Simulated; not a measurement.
# AlSiH (singlet): PBE0, B3LYP, wB97M-V over a scan of the angle Al2–Si1–H3, cc-pVTZ

Aim: run AlSiH (singlet) with these functionals over a scan of the angle Al2–Si1–H3, and hold them against the top wave-function level at the same points.

Computed with an electronic-structure code, Gaussian basis. Level: cc-pVTZ, all electrons in the functionals.

To be run: PBE0, B3LYP, wB97M-V, at 70.6°; 78.2°; 86.7°; 108.5°; 125.5°; 143.9°; 157.5°; 180.0°.

17 further runs of the same task are left out: 2 for a known fault of the program, 9 that didn't finish, 6 set aside as unsound or not needed.

### 1 The geometry

The geometry derives from a PBE0/def2-TZVP stationary point (not a proven minimum). One angle is set to the value named; bond lengths are kept.

3 atoms, charge 0, spin multiplicity 1.

Atoms are counted from 1 here; the program's logs count them from 0.

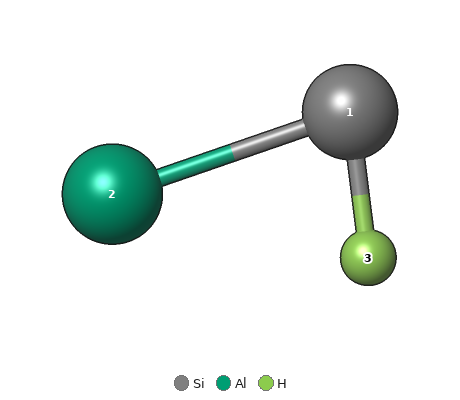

The geometry (silicon grey, aluminium teal, hydrogen green); atoms are numbered from 1 in the order of the file.

Geometry (Å):

```xyz
3
charge 0, multiplicity 1
Si    0.0000   -0.0660    1.2777
Al    0.0000    0.0144   -1.3676
H     0.0000    1.4550    1.0066
```

No dispersion term is added; wB97M-V holds VV10 nonlocal correlation. B3LYP takes the VWN-RPA correlation.

The geometry shown and the zero of energy belong to the point 78.2°. The yardstick, UCCSD(T), and other wave-function levels (R restricted, U unrestricted, valence and pair active spaces) come from earlier runs.

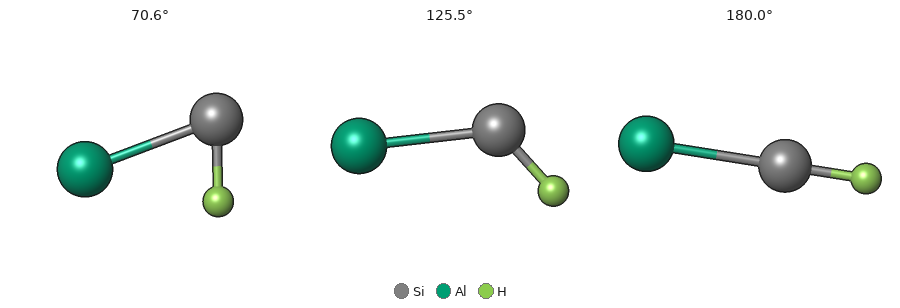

Three points of the scan; sticks are drawn by distance.

### 2 PBE0, 70.6°

File in.yaml:

```yaml
crystal:
  periodic: [false, false, false]
  atoms:
    - {symbol: Si, position_ang: [0.000000, -0.149385, 1.274189]}
    - {symbol: Al, position_ang: [0.000000, 0.105048, -1.360074]}
    - {symbol: H, position_ang: [0.000000, 1.350477, 0.903479]}
basis:
  gaussian: {orbitals: cc-pVTZ}
magnetization: {spin_polarized: true, initial_magnetization: 0}
hamiltonian: {xc: {name: PBE0}}
output: {orbitals: {seedname: orbitals}}
```

Started as:

```
dft run in.yaml --threads 1 --pin off --events-out ev --progress --plain --max-ram 2393MiB
```

Output, shortened:

```text
Functional definition: PBE0
  name "PBE0"
  cite "Adamo & Barone, J. Chem. Phys. 110, 6158 (1999) doi:10.1063/1.478522"
  cite "Perdew, Burke & Ernzerhof, Phys. Rev. Lett. 77, 3865 (1996) doi:10.1103/PhysRevLett.77.3865"
  parent pbe
[...]
629 factors; their error is unknown
[...]
mean field -14481.93741773 eV, -532.2013838919 hartree, gradient 8.8e-6 eV, S^2 1.009843; 10 other end points of the search recorded, 0 dependent functions left out
reference -14481.93744069 eV, -532.2013847357 hartree; 14, 14 occupied and 68, 68 virtual orbitals, 629 factors
Total energy: -14481.93744069 eV, -532.2013847357 hartree
```

Wall time 16 s (1 thread of Intel Xeon Platinum 8375C at 2.90GHz, shared host).

From the report: ⟨S²⟩ of the determinant 1.010 (pure singlet: 0.00). The determinant is far from a pure spin state, so its energy mixes those of several spin states (harmless only where they are near-degenerate, as at dissociation).

### 3 PBE0, 78.2°

File in.yaml:

```yaml
crystal:
  periodic: [false, false, false]
  atoms:
    - {symbol: Si, position_ang: [0.000000, -0.066010, 1.277710]}
    - {symbol: Al, position_ang: [0.000000, 0.014357, -1.367591]}
    - {symbol: H, position_ang: [0.000000, 1.455013, 1.006598]}
basis:
  gaussian: {orbitals: cc-pVTZ}
magnetization: {spin_polarized: true, initial_magnetization: 0}
hamiltonian: {xc: {name: PBE0}}
output: {forces: true, orbitals: {seedname: orbitals}}
```

Same command.

Output, shortened:

```text
Functional definition: PBE0
  name "PBE0"
  cite "Adamo & Barone, J. Chem. Phys. 110, 6158 (1999) doi:10.1063/1.478522"
  cite "Perdew, Burke & Ernzerhof, Phys. Rev. Lett. 77, 3865 (1996) doi:10.1103/PhysRevLett.77.3865"
  parent pbe
[...]
629 factors; their error is unknown
[...]
mean field -14481.93042042 eV, -532.2011267456 hartree, gradient 1.8e-7 eV, S^2 1.008386; 12 other end points of the search recorded, 0 dependent functions left out
[...]
reference -14481.93044343 eV, -532.2011275911 hartree; 14, 14 occupied and 68, 68 virtual orbitals, 629 factors
Total energy: -14481.93044343 eV, -532.2011275911 hartree
Atom 0 at     0.000000    -0.066010     1.277710 Å, force     0.000000    -0.063586    -0.820830 eV/Å
Atom 1 at     0.000000     0.014357    -1.367591 Å, force     0.000000    -0.007012     0.867029 eV/Å
Atom 2 at     0.000000     1.455013     1.006598 Å, force    -0.000000     0.070598    -0.046200 eV/Å
Dipole moment:     0.000000    -0.022010    -0.358446 e Å
```

Wall time 18 s (1 thread of Intel Xeon Platinum 8375C at 2.90GHz, shared host).

From the report: ⟨S²⟩ of the determinant 1.008 (pure singlet: 0.00). The determinant is far from a pure spin state, so its energy mixes those of several spin states (harmless only where they are near-degenerate, as at dissociation).

### 4 PBE0, 86.7°

File in.yaml:

```yaml
crystal:
  periodic: [false, false, false]
  atoms:
    - {symbol: Si, position_ang: [0.000000, 0.028654, 1.275002]}
    - {symbol: Al, position_ang: [0.000000, -0.088314, -1.368933]}
    - {symbol: H, position_ang: [0.000000, 1.565650, 1.117982]}
basis:
  gaussian: {orbitals: cc-pVTZ}
magnetization: {spin_polarized: true, initial_magnetization: 0}
hamiltonian: {xc: {name: PBE0}}
output: {forces: true, orbitals: {seedname: orbitals}}
```

Same command.

Output, shortened:

```text
Functional definition: PBE0
  name "PBE0"
  cite "Adamo & Barone, J. Chem. Phys. 110, 6158 (1999) doi:10.1063/1.478522"
  cite "Perdew, Burke & Ernzerhof, Phys. Rev. Lett. 77, 3865 (1996) doi:10.1103/PhysRevLett.77.3865"
  parent pbe
[...]
629 factors; their error is unknown
[...]
mean field -14481.92212953 eV, -532.2008220608 hartree, gradient 4.9e-8 eV, S^2 1.011593; 12 other end points of the search recorded, 0 dependent functions left out
[...]
reference -14481.92215270 eV, -532.2008229124 hartree; 14, 14 occupied and 68, 68 virtual orbitals, 629 factors
Total energy: -14481.92215270 eV, -532.2008229124 hartree
Atom 0 at     0.000000     0.028654     1.275002 Å, force    -0.000000     0.007566    -0.761410 eV/Å
Atom 1 at     0.000000    -0.088314    -1.368933 Å, force     0.000000     0.059600     0.796460 eV/Å
Atom 2 at     0.000000     1.565650     1.117982 Å, force    -0.000000    -0.067166    -0.035050 eV/Å
Dipole moment:     0.000000    -0.044385    -0.353164 e Å
```

It took 20 s on 1 thread of Intel Xeon Platinum 8375C at 2.90GHz, shared host.

From the report: ⟨S²⟩ of the determinant 1.012 (pure singlet: 0.00). The determinant is far from a pure spin state, so its energy mixes those of several spin states (harmless only where they are near-degenerate, as at dissociation).

From 78.2°: +0.8 kJ/mol.

### 5 PBE0, 108.5°

File in.yaml:

```yaml
crystal:
  periodic: [false, false, false]
  atoms:
    - {symbol: Si, position_ang: [0.000000, 0.268167, 1.236133]}
    - {symbol: Al, position_ang: [0.000000, -0.346647, -1.337985]}
    - {symbol: H, position_ang: [0.000000, 1.807125, 1.372584]}
basis:
  gaussian: {orbitals: cc-pVTZ}
magnetization: {spin_polarized: true, initial_magnetization: 0}
hamiltonian: {xc: {name: PBE0}}
output: {forces: true, orbitals: {seedname: orbitals}}
```

The command is unchanged.

Output, shortened:

```text
Functional definition: PBE0
  name "PBE0"
  cite "Adamo & Barone, J. Chem. Phys. 110, 6158 (1999) doi:10.1063/1.478522"
  cite "Perdew, Burke & Ernzerhof, Phys. Rev. Lett. 77, 3865 (1996) doi:10.1103/PhysRevLett.77.3865"
  parent pbe
[...]
629 factors; their error is unknown
[...]
mean field -14481.87729675 eV, -532.1991744866 hartree, gradient 4.0e-8 eV, S^2 1.030393; 12 other end points of the search recorded, 0 dependent functions left out
[...]
reference -14481.87732057 eV, -532.1991753619 hartree; 14, 14 occupied and 68, 68 virtual orbitals, 629 factors
Total energy: -14481.87732057 eV, -532.1991753619 hartree
Atom 0 at     0.000000     0.268167     1.236133 Å, force    -0.000000     0.030472    -0.572459 eV/Å
Atom 1 at     0.000000    -0.346647    -1.337985 Å, force     0.000000     0.241701     0.715162 eV/Å
Atom 2 at     0.000000     1.807125     1.372584 Å, force    -0.000000    -0.272173    -0.142703 eV/Å
Dipole moment:     0.000000    -0.070368    -0.330393 e Å
```

Wall time 18 s (1 thread of Intel Xeon Platinum 8375C at 2.90GHz, shared host).

From the report: ⟨S²⟩ of the determinant 1.030 (pure singlet: 0.00). The determinant is far from a pure spin state, so its energy mixes those of several spin states (harmless only where they are near-degenerate, as at dissociation).

From 78.2°: +5.1 kJ/mol.

### 6 PBE0, 125.5°

File in.yaml:

```yaml
crystal:
  periodic: [false, false, false]
  atoms:
    - {symbol: Si, position_ang: [0.000000, 0.448659, 1.174740]}
    - {symbol: Al, position_ang: [0.000000, -0.539881, -1.280228]}
    - {symbol: H, position_ang: [0.000000, 1.950544, 1.537165]}
basis:
  gaussian: {orbitals: cc-pVTZ}
magnetization: {spin_polarized: true, initial_magnetization: 0}
hamiltonian: {xc: {name: PBE0}}
output: {forces: true, orbitals: {seedname: orbitals}}
```

Same command.

Output, shortened:

```text
Functional definition: PBE0
  name "PBE0"
  cite "Adamo & Barone, J. Chem. Phys. 110, 6158 (1999) doi:10.1063/1.478522"
  cite "Perdew, Burke & Ernzerhof, Phys. Rev. Lett. 77, 3865 (1996) doi:10.1103/PhysRevLett.77.3865"
  parent pbe
[...]
629 factors; their error is unknown
[...]
mean field -14481.80936980 eV, -532.1966782173 hartree, gradient 2.6e-8 eV, S^2 1.038441; 12 other end points of the search recorded, 0 dependent functions left out
[...]
reference -14481.80939343 eV, -532.1966790854 hartree; 14, 14 occupied and 68, 68 virtual orbitals, 629 factors
Total energy: -14481.80939343 eV, -532.1966790854 hartree
Atom 0 at     0.000000     0.448659     1.174740 Å, force     0.000000    -0.072667    -0.456118 eV/Å
Atom 1 at     0.000000    -0.539881    -1.280228 Å, force     0.000000     0.395122     0.711491 eV/Å
Atom 2 at     0.000000     1.950544     1.537165 Å, force    -0.000000    -0.322456    -0.255373 eV/Å
Dipole moment:     0.000000    -0.086089    -0.314032 e Å
```

Run time: 18 s. Hardware: 1 thread of Intel Xeon Platinum 8375C at 2.90GHz, shared host.

From the report: ⟨S²⟩ of the determinant 1.038 (pure singlet: 0.00). The determinant is far from a pure spin state, so its energy mixes those of several spin states (harmless only where they are near-degenerate, as at dissociation).

From 78.2°: +11.7 kJ/mol.

### 7 PBE0, 143.9°

File in.yaml:

```yaml
crystal:
  periodic: [false, false, false]
  atoms:
    - {symbol: Si, position_ang: [0.000000, -0.018765, 0.555817]}
    - {symbol: Al, position_ang: [0.000000, -1.387091, -1.709521]}
    - {symbol: H, position_ang: [0.000000, 1.405856, 1.153704]}
basis:
  gaussian: {orbitals: cc-pVTZ}
magnetization: {spin_polarized: true, initial_magnetization: 0}
hamiltonian: {xc: {name: PBE0}}
output: {forces: true, orbitals: {seedname: orbitals}}
```

The command is unchanged.

Output, shortened:

```text
Functional definition: PBE0
  name "PBE0"
  cite "Adamo & Barone, J. Chem. Phys. 110, 6158 (1999) doi:10.1063/1.478522"
  cite "Perdew, Burke & Ernzerhof, Phys. Rev. Lett. 77, 3865 (1996) doi:10.1103/PhysRevLett.77.3865"
  parent pbe
[...]
629 factors; their error is unknown
[...]
mean field -14481.71978246 eV, -532.1933859431 hartree, gradient 2.0e-8 eV, S^2 1.032889; 11 other end points of the search recorded, 0 dependent functions left out
[...]
reference -14481.71980657 eV, -532.1933868293 hartree; 14, 14 occupied and 68, 68 virtual orbitals, 629 factors
Total energy: -14481.71980657 eV, -532.1933868293 hartree
Atom 0 at     0.000000    -0.018765     0.555817 Å, force     0.000000    -0.227075    -0.389624 eV/Å
Atom 1 at     0.000000    -1.387091    -1.709521 Å, force    -0.000000     0.554973     0.719066 eV/Å
Atom 2 at     0.000000     1.405856     1.153704 Å, force    -0.000000    -0.327897    -0.329442 eV/Å
Dipole moment:    -0.000000    -0.117666    -0.290527 e Å
```

It took 18 s on 1 thread of Intel Xeon Platinum 8375C at 2.90GHz, shared host.

From the report: ⟨S²⟩ of the determinant 1.033 (pure singlet: 0.00). The determinant is far from a pure spin state, so its energy mixes those of several spin states (harmless only where they are near-degenerate, as at dissociation).

From 78.2°: +20.3 kJ/mol.

### 8 PBE0, 157.5°

File in.yaml:

```yaml
crystal:
  periodic: [false, false, false]
  atoms:
    - {symbol: Si, position_ang: [0.000000, 0.094373, 0.441675]}
    - {symbol: Al, position_ang: [0.000000, -1.532553, -1.645712]}
    - {symbol: H, position_ang: [0.000000, 1.438180, 1.204037]}
basis:
  gaussian: {orbitals: cc-pVTZ}
magnetization: {spin_polarized: true, initial_magnetization: 0}
hamiltonian: {xc: {name: PBE0}}
output: {forces: true, orbitals: {seedname: orbitals}}
```

Same command.

Output, shortened:

```text
Functional definition: PBE0
  name "PBE0"
  cite "Adamo & Barone, J. Chem. Phys. 110, 6158 (1999) doi:10.1063/1.478522"
  cite "Perdew, Burke & Ernzerhof, Phys. Rev. Lett. 77, 3865 (1996) doi:10.1103/PhysRevLett.77.3865"
  parent pbe
[...]
629 factors; their error is unknown
[...]
mean field -14481.66162393 eV, -532.1912486565 hartree, gradient 1.7e-9 eV, S^2 1.022949; 9 other end points of the search recorded, 0 dependent functions left out
[...]
reference -14481.66164818 eV, -532.1912495477 hartree; 14, 14 occupied and 68, 68 virtual orbitals, 629 factors
Total energy: -14481.66164818 eV, -532.1912495477 hartree
Atom 0 at     0.000000     0.094373     0.441675 Å, force     0.000000    -0.326249    -0.373228 eV/Å
Atom 1 at     0.000000    -1.532553    -1.645712 Å, force    -0.000000     0.655828     0.714225 eV/Å
Atom 2 at     0.000000     1.438180     1.204037 Å, force    -0.000000    -0.329579    -0.340997 eV/Å
Dipole moment:    -0.000000    -0.153121    -0.262495 e Å
```

Wall time 20 s (1 thread of Intel Xeon Platinum 8375C at 2.90GHz, shared host).

From the report: ⟨S²⟩ of the determinant 1.023 (pure singlet: 0.00). The determinant is far from a pure spin state, so its energy mixes those of several spin states (harmless only where they are near-degenerate, as at dissociation).

From 78.2°: +25.9 kJ/mol.

### 9 PBE0, 180.0°

File in.yaml:

```yaml
crystal:
  periodic: [false, false, false]
  atoms:
    - {symbol: Si, position_ang: [0.000000, 0.000000, -0.367175]}
    - {symbol: Al, position_ang: [0.000000, 0.000000, 2.279346]}
    - {symbol: H, position_ang: [0.000000, 0.000000, -1.912171]}
basis:
  gaussian: {orbitals: cc-pVTZ}
magnetization: {spin_polarized: true, initial_magnetization: 0}
hamiltonian: {xc: {name: PBE0}}
output: {forces: true, orbitals: {seedname: orbitals}}
```

Launched as before.

Output, shortened:

```text
Functional definition: PBE0
  name "PBE0"
  cite "Adamo & Barone, J. Chem. Phys. 110, 6158 (1999) doi:10.1063/1.478522"
  cite "Perdew, Burke & Ernzerhof, Phys. Rev. Lett. 77, 3865 (1996) doi:10.1103/PhysRevLett.77.3865"
  parent pbe
[...]
629 factors; their error is unknown
[...]
mean field -14481.61842628 eV, -532.1896611723 hartree, gradient 1.9e-5 eV, S^2 1.012830; 5 other end points of the search recorded, 0 dependent functions left out
[...]
reference -14481.61845088 eV, -532.1896620762 hartree; 14, 14 occupied and 68, 68 virtual orbitals, 629 factors
Total energy: -14481.61845088 eV, -532.1896620762 hartree
Atom 0 at     0.000000     0.000000    -0.367175 Å, force     0.000000     0.000000     0.543394 eV/Å
Atom 1 at     0.000000     0.000000     2.279346 Å, force    -0.000000    -0.000000    -1.014494 eV/Å
Atom 2 at     0.000000     0.000000    -1.912171 Å, force    -0.000000    -0.000000     0.471100 eV/Å
Dipole moment:    -0.000000     0.000000     0.294879 e Å
```

It took 8.5 s on 1 thread of Intel Xeon Platinum 8375C at 2.90GHz, shared host.

From the report: ⟨S²⟩ of the determinant 1.013 (pure singlet: 0.00). The determinant is far from a pure spin state, so its energy mixes those of several spin states (harmless only where they are near-degenerate, as at dissociation).

From 78.2°: +30.1 kJ/mol.

### 10 B3LYP, 70.6°

File in.yaml:

```yaml
crystal:
  periodic: [false, false, false]
  atoms:
    - {symbol: Si, position_ang: [0.000000, -0.149385, 1.274189]}
    - {symbol: Al, position_ang: [0.000000, 0.105048, -1.360074]}
    - {symbol: H, position_ang: [0.000000, 1.350477, 0.903479]}
basis:
  gaussian: {orbitals: cc-pVTZ}
magnetization: {spin_polarized: true, initial_magnetization: 0}
hamiltonian: {xc: {name: B3LYP}}
```

The command is unchanged.

Output, shortened:

```text
Functional definition: B3LYP
  name "B3LYP"
  cite "Stephens, Devlin, Chabalowski & Frisch, J. Phys. Chem. 98, 11623 (1994) doi:10.1021/j100096a001"
  cite "Becke, Phys. Rev. A 38, 3098 (1988) doi:10.1103/PhysRevA.38.3098"
  cite "Lee, Yang & Parr, Phys. Rev. B 37, 785 (1988) doi:10.1103/PhysRevB.37.785"
  cite "Vosko, Wilk & Nusair, Can. J. Phys. 58, 1200 (1980) doi:10.1139/p80-159"
[...]
629 factors; their error is unknown
[...]
mean field -14489.53051531 eV, -532.4804250809 hartree, gradient 7.0e-6 eV, S^2 0.979535; 10 other end points of the search recorded, 0 dependent functions left out
reference -14489.53070745 eV, -532.4804321420 hartree; 14, 14 occupied and 68, 68 virtual orbitals, 629 factors
Total energy: -14489.53070745 eV, -532.4804321420 hartree
```

It took 18 s on 1 thread of Intel Xeon Platinum 8375C at 2.90GHz, shared host.

From the report: ⟨S²⟩ of the determinant 0.980 (pure singlet: 0.00). The determinant is far from a pure spin state, so its energy mixes those of several spin states (harmless only where they are near-degenerate, as at dissociation).

### 11 B3LYP, 78.2°

File in.yaml:

```yaml
crystal:
  periodic: [false, false, false]
  atoms:
    - {symbol: Si, position_ang: [0.000000, -0.066010, 1.277710]}
    - {symbol: Al, position_ang: [0.000000, 0.014357, -1.367591]}
    - {symbol: H, position_ang: [0.000000, 1.455013, 1.006598]}
basis:
  gaussian: {orbitals: cc-pVTZ}
magnetization: {spin_polarized: true, initial_magnetization: 0}
hamiltonian: {xc: {name: B3LYP}}
```

Same command.

Output, shortened:

```text
Functional definition: B3LYP
  name "B3LYP"
  cite "Stephens, Devlin, Chabalowski & Frisch, J. Phys. Chem. 98, 11623 (1994) doi:10.1021/j100096a001"
  cite "Becke, Phys. Rev. A 38, 3098 (1988) doi:10.1103/PhysRevA.38.3098"
  cite "Lee, Yang & Parr, Phys. Rev. B 37, 785 (1988) doi:10.1103/PhysRevB.37.785"
  cite "Vosko, Wilk & Nusair, Can. J. Phys. 58, 1200 (1980) doi:10.1139/p80-159"
[...]
629 factors; their error is unknown
[...]
mean field -14489.52974116 eV, -532.4803966318 hartree, gradient 4.2e-6 eV, S^2 0.975590; 12 other end points of the search recorded, 0 dependent functions left out
reference -14489.52993435 eV, -532.4804037312 hartree; 14, 14 occupied and 68, 68 virtual orbitals, 629 factors
Total energy: -14489.52993435 eV, -532.4804037312 hartree
```

It took 16 s on 1 thread of Intel Xeon Platinum 8375C at 2.90GHz, shared host.

From the report: ⟨S²⟩ of the determinant 0.976 (pure singlet: 0.00). The determinant is far from a pure spin state, so its energy mixes those of several spin states (harmless only where they are near-degenerate, as at dissociation).

### 12 B3LYP, 86.7°

File in.yaml:

```yaml
crystal:
  periodic: [false, false, false]
  atoms:
    - {symbol: Si, position_ang: [0.000000, 0.028654, 1.275002]}
    - {symbol: Al, position_ang: [0.000000, -0.088314, -1.368933]}
    - {symbol: H, position_ang: [0.000000, 1.565650, 1.117982]}
basis:
  gaussian: {orbitals: cc-pVTZ}
magnetization: {spin_polarized: true, initial_magnetization: 0}
hamiltonian: {xc: {name: B3LYP}}
```

Same command.

Output, shortened:

```text
Functional definition: B3LYP
  name "B3LYP"
  cite "Stephens, Devlin, Chabalowski & Frisch, J. Phys. Chem. 98, 11623 (1994) doi:10.1021/j100096a001"
  cite "Becke, Phys. Rev. A 38, 3098 (1988) doi:10.1103/PhysRevA.38.3098"
  cite "Lee, Yang & Parr, Phys. Rev. B 37, 785 (1988) doi:10.1103/PhysRevB.37.785"
  cite "Vosko, Wilk & Nusair, Can. J. Phys. 58, 1200 (1980) doi:10.1139/p80-159"
[...]
629 factors; their error is unknown
[...]
mean field -14489.52627734 eV, -532.4802693387 hartree, gradient 3.6e-6 eV, S^2 0.977340; 10 other end points of the search recorded, 0 dependent functions left out
reference -14489.52647164 eV, -532.4802764788 hartree; 14, 14 occupied and 68, 68 virtual orbitals, 629 factors
Total energy: -14489.52647164 eV, -532.4802764788 hartree
```

It took 18 s on 1 thread of Intel Xeon Platinum 8375C at 2.90GHz, shared host.

From the report: ⟨S²⟩ of the determinant 0.977 (pure singlet: 0.00). The determinant is far from a pure spin state, so its energy mixes those of several spin states (harmless only where they are near-degenerate, as at dissociation).

From 78.2°: +0.3 kJ/mol.

### 13 B3LYP, 108.5°

File in.yaml:

```yaml
crystal:
  periodic: [false, false, false]
  atoms:
    - {symbol: Si, position_ang: [0.000000, 0.268167, 1.236133]}
    - {symbol: Al, position_ang: [0.000000, -0.346647, -1.337985]}
    - {symbol: H, position_ang: [0.000000, 1.807125, 1.372584]}
basis:
  gaussian: {orbitals: cc-pVTZ}
magnetization: {spin_polarized: true, initial_magnetization: 0}
hamiltonian: {xc: {name: B3LYP}}
```

Launched as before.

Output, shortened:

```text
Functional definition: B3LYP
  name "B3LYP"
  cite "Stephens, Devlin, Chabalowski & Frisch, J. Phys. Chem. 98, 11623 (1994) doi:10.1021/j100096a001"
  cite "Becke, Phys. Rev. A 38, 3098 (1988) doi:10.1103/PhysRevA.38.3098"
  cite "Lee, Yang & Parr, Phys. Rev. B 37, 785 (1988) doi:10.1103/PhysRevB.37.785"
  cite "Vosko, Wilk & Nusair, Can. J. Phys. 58, 1200 (1980) doi:10.1139/p80-159"
[...]
629 factors; their error is unknown
[...]
mean field -14489.48489983 eV, -532.4787487433 hartree, gradient 3.6e-6 eV, S^2 0.998354; 10 other end points of the search recorded, 0 dependent functions left out
reference -14489.48509773 eV, -532.4787560159 hartree; 14, 14 occupied and 68, 68 virtual orbitals, 629 factors
Total energy: -14489.48509773 eV, -532.4787560159 hartree
```

Wall time 16 s (1 thread of Intel Xeon Platinum 8375C at 2.90GHz, shared host).

From the report: ⟨S²⟩ of the determinant 0.998 (pure singlet: 0.00). The determinant is far from a pure spin state, so its energy mixes those of several spin states (harmless only where they are near-degenerate, as at dissociation).

From 78.2°: +4.3 kJ/mol.

(Part 1 of 3 ends here.)
